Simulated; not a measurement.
**BH4 (doublet): correlated methods under varied settings at distance H1–H2 along a hydrogen transfer = 1.179 Å**

Aim: run BH4 (doublet) at one geometry under a spread of methods, basis sets, frozen cores, active spaces and options, and see what each costs and gives.

The runs use an electronic-structure code, Gaussian basis; the settings change from run to run.

### 1 The system

The geometry derives from fragments relaxed apart (PBE0/def2-TZVP) and kept rigid, so it is no stationary point. A hydrogen atom is moved between rigid fragments.

5 atoms, charge 0, spin multiplicity 2.

Atoms are counted from 1 here; the program's logs count them from 0.

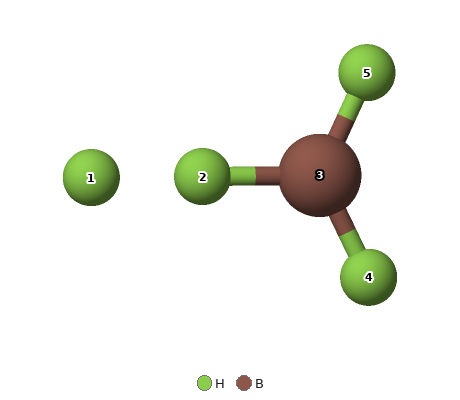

The structure; hydrogen green, boron brown; atoms are numbered from 1 in the order of the file.

### 2 NEVPT2(1,3)/6-31G

in.yaml

```yaml
crystal:
  periodic: [false, false, false]
  atoms:
    - {symbol: H, position_ang: [-2.241394, 0.000000, 0.000000]}
    - {symbol: H, position_ang: [-1.062394, 0.000000, 0.000000]}
    - {symbol: B, position_ang: [0.179606, 0.000000, 0.000000]}
    - {symbol: H, position_ang: [0.688679, 0.000000, 1.077008]}
    - {symbol: H, position_ang: [0.688680, 0.000000, -1.077008]}
basis:
  gaussian: {orbitals: 6-31G}
magnetization: {spin_polarized: false, initial_magnetization: 1}
correlation: {method: sc_nevpt2, electrons: outside_noble_gas, active_space: {window: {electrons: 1, orbitals: 3}}}
```

Run with:

```
dft run in.yaml --threads 1 --pin off --events-out ev --progress --plain --max-ram 2393MiB
```

Log:

```text
Functional definition: HF
  name "HF"
  cite "Fock, Z. Phys. 61, 126 (1930) doi:10.1007/BF01340294"
  parent pbe
  exchange = exact_x
  correlation = 0
254 factors; integrals over basis functions are off by at most 4.8e-4 eV
mean field evaluation 1: about -729.5259 eV, gradient 9.7e0 eV
mean field evaluation 2: about -729.5215 eV, gradient 9.7e0 eV
mean field evaluation 4: about -730.4639 eV, gradient 1.2e0 eV
mean field evaluation 8: about -730.4999 eV, gradient 1.1e-2 eV
mean field -730.49991680 eV, -26.8453767918 hartree, gradient 2.9e-6 eV, S^2 0.750000; 0 other end points of the search recorded, 0 dependent functions left out
reference -730.49991680 eV, -26.8453767918 hartree; 5, 4 occupied and 12, 13 virtual orbitals, 254 factors
state -730.49991680 eV, -26.8453767918 hartree
state -730.49991680 eV, -26.8453767918 hartree; corrected -732.11395159 eV, -26.9046914761 hartree
WARN: 2 active orbitals are nearly empty or full. The corrections depend on them more than the energy does, and are more stable in an active space without them
Total energy: -732.11395159 eV, -26.9046914761 hartree
```

It took 0.12 s on 1 thread of Arm Neoverse V2, shared host.

From the report: 2 determinants; active occupations 1.00, 0.00, 0.00. The report marks this result as in doubt.

### 3 CCSD(T) on UHF/6-31G

Edit in.yaml of step 2 so:

```diff
@@ -10,3 +10,4 @@
   gaussian: {orbitals: 6-31G}
-magnetization: {spin_polarized: false, initial_magnetization: 1}
-correlation: {method: sc_nevpt2, electrons: outside_noble_gas, active_space: {window: {electrons: 1, orbitals: 3}}}
+magnetization: {spin_polarized: true, initial_magnetization: 1}
+correlation: {method: ccsd_t, electrons: outside_noble_gas}
+accuracy: high
```

Same command.

Log, shortened:

```text
Functional definition: HF
  name "HF"
  cite "Fock, Z. Phys. 61, 126 (1930) doi:10.1007/BF01340294"
  parent pbe
[...]
407 factors; integrals over basis functions are off by at most 1.4e-9 eV
[...]
mean field -730.58583383 eV, -26.8485341843 hartree, gradient 2.6e-8 eV, S^2 0.760431; 3 other end points of the search recorded, 0 dependent functions left out
determinant -730.58583383 eV, -26.8485341843 hartree, with singles and doubles -732.65365318 eV, -26.9245251438 hartree
determinant -727.46294202 eV, -26.7337700270 hartree, with singles and doubles -730.28438032 eV, -26.8374559723 hartree
determinant -727.45758243 eV, -26.7335730660 hartree, with singles and doubles -730.29063237 eV, -26.8376857310 hartree
1 core orbitals not correlated: weight in the atoms' cores, before any rotation towards them, 1.000 or more for the frozen orbitals, at most 0.000 for the correlated occupied ones
reference -730.58583383 eV, -26.8485341843 hartree; 4, 3 occupied and 12, 13 virtual orbitals, 407 factors
second order -1.56069720 eV of doubles, -0.00000000 eV of singles
cycle   1  -2.06789403 eV  change   -7.5e-5 eV  update   1.7e-4
[...]
cycle  15  -2.06795736 eV  change   1.7e-11 eV  update  3.6e-10
perturbative correction -0.02569033 eV, -0.0009441023 hartree
Total energy: -732.67948152 eV, -26.9254743179 hartree
```

Wall time 0.36 s (1 thread of Arm Neoverse V2, shared host).

From the report: ⟨S²⟩ of the determinant 0.760 (pure doublet: 0.75); correlation -2.0936 eV; T1 0.008; largest double amplitude 0.05.

### 4 BCCD on UHF/6-31G

Edit in.yaml of step 3 so:

```diff
@@ -11,3 +11,3 @@
 magnetization: {spin_polarized: true, initial_magnetization: 1}
-correlation: {method: ccsd_t, electrons: outside_noble_gas}
-accuracy: high
+correlation: {method: bccd, electrons: outside_noble_gas}
+scf: {lower_state_search: light}
```

Launched as before.

Log, shortened:

```text
Functional definition: HF
  name "HF"
  cite "Fock, Z. Phys. 61, 126 (1930) doi:10.1007/BF01340294"
  parent pbe
[...]
254 factors; integrals over basis functions are off by at most 4.8e-4 eV
[...]
mean field -730.58581337 eV, -26.8485334326 hartree, gradient 2.5e-6 eV, S^2 0.760431; 3 other end points of the search recorded, 0 dependent functions left out
determinant -730.58581337 eV, -26.8485334326 hartree, with singles and doubles -732.65363313 eV, -26.9245244069 hartree
determinant -727.46292918 eV, -26.7337695554 hartree, with singles and doubles -730.28436923 eV, -26.8374555647 hartree
determinant -727.45757057 eV, -26.7335726299 hartree, with singles and doubles -730.29062045 eV, -26.8376852928 hartree
1 core orbitals not correlated: weight in the atoms' cores, before any rotation towards them, 1.000 or more for the frozen orbitals, at most 0.000 for the correlated occupied ones
reference -730.58581337 eV, -26.8485334326 hartree; 4, 3 occupied and 12, 13 virtual orbitals, 254 factors
second order -1.56067260 eV of doubles, -0.00000000 eV of singles
cycle   1  -2.06756356 eV  change    2.6e-4 eV  update   1.4e-3
[...]
cycle   6  -2.06731444 eV  change   -5.9e-6 eV  update   5.6e-6
Total energy: -732.65312782 eV, -26.9245058371 hartree
```

Wall time 0.33 s (1 thread of Arm Neoverse V2, shared host).

From the report: ⟨S²⟩ of the determinant 0.760 (pure doublet: 0.75); correlation -2.0673 eV; largest double amplitude 0.05.

### 5 CCSD(T) on UHF/def2-SVPD

Edit in.yaml of step 4 so:

```diff
@@ -9,5 +9,5 @@
 basis:
-  gaussian: {orbitals: 6-31G}
+  gaussian: {orbitals: def2-SVPD}
 magnetization: {spin_polarized: true, initial_magnetization: 1}
-correlation: {method: bccd, electrons: outside_noble_gas}
-scf: {lower_state_search: light}
+correlation: {method: ccsd_t, electrons: all}
+scf: {omitted_lower_state_checks: [cluster_reference]}
```

Same command.

Log, shortened:

```text
Functional definition: HF
  name "HF"
  cite "Fock, Z. Phys. 61, 126 (1930) doi:10.1007/BF01340294"
  parent pbe
[...]
517 factors; integrals over basis functions are off by at most 1.3e-3 eV
[...]
mean field -730.46292181 eV, -26.8440172509 hartree, gradient 1.4e-6 eV, S^2 0.761485; 0 other end points of the search recorded, 0 dependent functions left out
reference -730.46292181 eV, -26.8440172509 hartree; 5, 4 occupied and 47, 48 virtual orbitals, 517 factors
second order -2.87714014 eV of doubles, -0.00000000 eV of singles
cycle   1  -3.39825116 eV  change   -5.2e-1 eV  update   4.8e-2
[...]
cycle   9  -3.59455244 eV  change    8.5e-6 eV  update   6.1e-6
perturbative correction -0.06242839 eV, -0.0022942010 hartree
Total energy: -734.11990264 eV, -26.9784088176 hartree
Checks for a lower state left out: cluster_reference
```

Wall time 0.84 s (1 thread of Arm Neoverse V2, shared host).

From the report: ⟨S²⟩ of the determinant 0.761 (pure doublet: 0.75); correlation -3.6570 eV; T1 0.010; largest double amplitude 0.04.

### 6 NEVPT2(1,8)/def2-SVP

Edit in.yaml of step 5 so:

```diff
@@ -9,5 +9,4 @@
 basis:
-  gaussian: {orbitals: def2-SVPD}
-magnetization: {spin_polarized: true, initial_magnetization: 1}
-correlation: {method: ccsd_t, electrons: all}
-scf: {omitted_lower_state_checks: [cluster_reference]}
+  gaussian: {orbitals: def2-SVP}
+magnetization: {spin_polarized: false, initial_magnetization: 1}
+correlation: {method: sc_nevpt2, electrons: outside_noble_gas, active_space: {window: {electrons: 1, orbitals: 8}}}
```

Same command.

Log:

```text
Functional definition: HF
  name "HF"
  cite "Fock, Z. Phys. 61, 126 (1930) doi:10.1007/BF01340294"
  parent pbe
  exchange = exact_x
  correlation = 0
354 factors; integrals over basis functions are off by at most 1.3e-3 eV
mean field evaluation 1: about -729.3583 eV, gradient 1.0e1 eV
mean field evaluation 2: about -729.3584 eV, gradient 1.0e1 eV
mean field evaluation 4: about -730.3194 eV, gradient 1.1e0 eV
mean field evaluation 8: about -730.3523 eV, gradient 1.0e-4 eV
mean field -730.35230595 eV, -26.8399521931 hartree, gradient 1.9e-6 eV, S^2 0.750000; 0 other end points of the search recorded, 0 dependent functions left out
reference -730.35230595 eV, -26.8399521931 hartree; 5, 4 occupied and 29, 30 virtual orbitals, 354 factors
state -730.35230595 eV, -26.8399521931 hartree
state -730.35230595 eV, -26.8399521931 hartree; corrected -733.03817107 eV, -26.9386559156 hartree
WARN: 7 active orbitals are nearly empty or full. The corrections depend on them more than the energy does, and are more stable in an active space without them
Total energy: -733.03817107 eV, -26.9386559156 hartree
```

It took 0.3 s on 1 thread of Arm Neoverse V2, shared host.

From the report: 4 determinants; active occupations 1.00, 0.00, 0.00, 0.00, 0.00, 0.00, 0.00, 0.00. The report marks this result as in doubt.

### 7 CCSD(T) on UHF/6-31G

Edit in.yaml of step 6 so:

```diff
@@ -9,4 +9,4 @@
 basis:
-  gaussian: {orbitals: def2-SVP}
-magnetization: {spin_polarized: false, initial_magnetization: 1}
-correlation: {method: sc_nevpt2, electrons: outside_noble_gas, active_space: {window: {electrons: 1, orbitals: 8}}}
+  gaussian: {orbitals: 6-31G}
+magnetization: {spin_polarized: true, initial_magnetization: 1}
+correlation: {method: ccsd_t, electrons: all}
```

The command is unchanged.

Log, shortened:

```text
Functional definition: HF
  name "HF"
  cite "Fock, Z. Phys. 61, 126 (1930) doi:10.1007/BF01340294"
  parent pbe
[...]
254 factors; integrals over basis functions are off by at most 4.8e-4 eV
[...]
mean field -730.58581337 eV, -26.8485334326 hartree, gradient 2.5e-6 eV, S^2 0.760431; 3 other end points of the search recorded, 0 dependent functions left out
determinant -730.58581337 eV, -26.8485334326 hartree, with singles and doubles -732.68430086 eV, -26.9256514255 hartree
determinant -727.46292918 eV, -26.7337695554 hartree, with singles and doubles -730.31557956 eV, -26.8386025232 hartree
determinant -727.45757057 eV, -26.7335726299 hartree, with singles and doubles -730.32185427 eV, -26.8388331146 hartree
reference -730.58581337 eV, -26.8485334326 hartree; 5, 4 occupied and 12, 13 virtual orbitals, 254 factors
second order -1.59263463 eV of doubles, -0.00000000 eV of singles
cycle   1  -2.09856373 eV  change   -7.6e-5 eV  update   1.7e-4
[...]
cycle   4  -2.09861419 eV  change    3.0e-6 eV  update   1.0e-5
perturbative correction -0.02635449 eV, -0.0009685097 hartree
Total energy: -732.71078206 eV, -26.9266245914 hartree
```

Run time: 0.3 s. Hardware: 1 thread of Arm Neoverse V2, shared host.

From the report: ⟨S²⟩ of the determinant 0.760 (pure doublet: 0.75); correlation -2.1250 eV; T1 0.007; largest double amplitude 0.05.

### 8 NEVPT4(SD)(5,7)/6-31G

Edit in.yaml of step 7 so:

```diff
@@ -10,3 +10,4 @@
   gaussian: {orbitals: 6-31G}
-magnetization: {spin_polarized: true, initial_magnetization: 1}
-correlation: {method: ccsd_t, electrons: all}
+magnetization: {spin_polarized: false, initial_magnetization: 1}
+correlation: {method: fic_nevpt4_sd, electrons: outside_noble_gas, active_space: {window: {electrons: 5, orbitals: 7}}}
+accuracy: high
```

The command is unchanged.

Log, shortened:

```text
Functional definition: HF
  name "HF"
  cite "Fock, Z. Phys. 61, 126 (1930) doi:10.1007/BF01340294"
  parent pbe
[...]
407 factors; integrals over basis functions are off by at most 1.4e-9 eV
[...]
mean field -730.49993837 eV, -26.8453775844 hartree, gradient 3.0e-8 eV, S^2 0.750000; 0 other end points of the search recorded, 0 dependent functions left out
reference -730.49993837 eV, -26.8453775844 hartree; 5, 4 occupied and 12, 13 virtual orbitals, 407 factors
state -731.56040086 eV, -26.8843488620 hartree
state -731.56040086 eV, -26.8843488620 hartree; corrected -732.63148199 eV, -26.9237103678 hartree
state -731.48379231 eV, -26.8815335499 hartree
state -731.48379231 eV, -26.8815335499 hartree; corrected -732.63594078 eV, -26.9238742251 hartree
state -731.48379231 eV, -26.8815335499 hartree; corrected -732.63594078 eV, -26.9238742251 hartree
WARN: the results are in doubt because another end's mean lies 0.077 eV lower, and its corrected mean 0.004 eV higher
Total energy: -732.63594078 eV, -26.9238742251 hartree
In doubt: another end's mean lies 0.077 eV lower, and its corrected mean 0.004 eV higher
```

It took 3.8 s on 1 thread of Arm Neoverse V2, shared host.

From the report: 390 determinants; active occupations 1.98, 1.98, 1.00, 0.02, 0.01, 0.01, 0.00. Mind the lines of doubt at the end of the log.

### 9 MRCISD+Q(7,7)/6-31G

Edit in.yaml of step 8 so:

```diff
@@ -11,3 +11,2 @@
 magnetization: {spin_polarized: false, initial_magnetization: 1}
-correlation: {method: fic_nevpt4_sd, electrons: outside_noble_gas, active_space: {window: {electrons: 5, orbitals: 7}}}
-accuracy: high
+correlation: {method: fic_mrcisd_q, electrons: all, active_space: {window: {electrons: 7, orbitals: 7}}}
```

Launched as before.

Log, shortened:

```text
Functional definition: HF
  name "HF"
  cite "Fock, Z. Phys. 61, 126 (1930) doi:10.1007/BF01340294"
  parent pbe
[...]
254 factors; integrals over basis functions are off by at most 4.8e-4 eV
[...]
mean field -730.49991680 eV, -26.8453767918 hartree, gradient 2.9e-6 eV, S^2 0.750000; 0 other end points of the search recorded, 0 dependent functions left out
reference -730.49991680 eV, -26.8453767918 hartree; 5, 4 occupied and 12, 13 virtual orbitals, 254 factors
state -731.83933594 eV, -26.8945995374 hartree
contracted CI cycle   1: correlation 0.00000000 eV, 0.0000000000 hartree, residual 7.18e0 eV
contracted CI cycle   2: correlation -0.79684563 eV, -0.0292835369 hartree, residual 1.84e0 eV
contracted CI cycle   3: correlation -0.85116031 eV, -0.0312795643 hartree, residual 4.31e-1 eV
contracted CI cycle   4: correlation -0.85457400 eV, -0.0314050152 hartree, residual 1.37e-1 eV
contracted CI cycle   5: correlation -0.85487661 eV, -0.0314161360 hartree, residual 4.12e-2 eV
contracted CI cycle   6: correlation -0.85491126 eV, -0.0314174095 hartree, residual 1.50e-2 eV
contracted CI cycle   7: correlation -0.85491513 eV, -0.0314175515 hartree, residual 4.95e-3 eV
contracted CI cycle   8: correlation -0.85491557 eV, -0.0314175678 hartree, residual 1.65e-3 eV
contracted CI cycle   9: correlation -0.85491562 eV, -0.0314175694 hartree, residual 5.10e-4 eV
state -731.83933594 eV, -26.8945995374 hartree; corrected -732.70998980 eV, -26.9265954765 hartree
Total energy: -732.70998980 eV, -26.9265954765 hartree
```

Wall time 2.3 s (1 thread of Arm Neoverse V2, shared host).

From the report: 625 determinants; active occupations 1.98, 1.98, 1.98, 1.00, 0.02, 0.02, 0.02.

### 10 The runs in one table

Where basis and cores are those of an earlier FCI/6-31G run (-732.6889 eV), and the state is the same kind, the miss against it is given. † marks a result that the program doubts.

| level | correlated | functions | energy (eV) | from FCI (meV) | time |
| --- | --- | --- | --- | --- | --- |
| NEVPT2(1,3)/6-31G † | outside noble gas | 17 | -732.1140 | 574.9 | 0.12 s |
| CCSD(T) on UHF/6-31G | outside noble gas | 17 | -732.6795 | 9.4 | 0.36 s |
| BCCD on UHF/6-31G | outside noble gas | 17 | -732.6531 | 35.8 | 0.33 s |
| CCSD(T) on UHF/def2-SVPD | all | 52 | -734.1199 |  | 0.84 s |
| NEVPT2(1,8)/def2-SVP † | outside noble gas | 34 | -733.0382 |  | 0.3 s |
| CCSD(T) on UHF/6-31G | all | 17 | -732.7108 |  | 0.3 s |
| NEVPT4(SD)(5,7)/6-31G † | outside noble gas | 17 | -732.6359 | 53.0 | 3.8 s |
| MRCISD+Q(7,7)/6-31G | all | 17 | -732.7100 |  | 2.3 s |

### 11 Results

```
quantity                           value
    runs                               8
quickest     NEVPT2(1,3)/6-31G †, 0.12 s
 slowest  NEVPT4(SD)(5,7)/6-31G †, 3.8 s
```

What this shows: Total energies in different bases, with other cores or another treatment of relativity can't be set against each other. NEVPT4(SD)(5,7)/6-31G † took 32 times as long as NEVPT2(1,3)/6-31G †; the jobs differ in more than the method. Among the correlated runs with a miss given, it spans +9 to +575 meV.
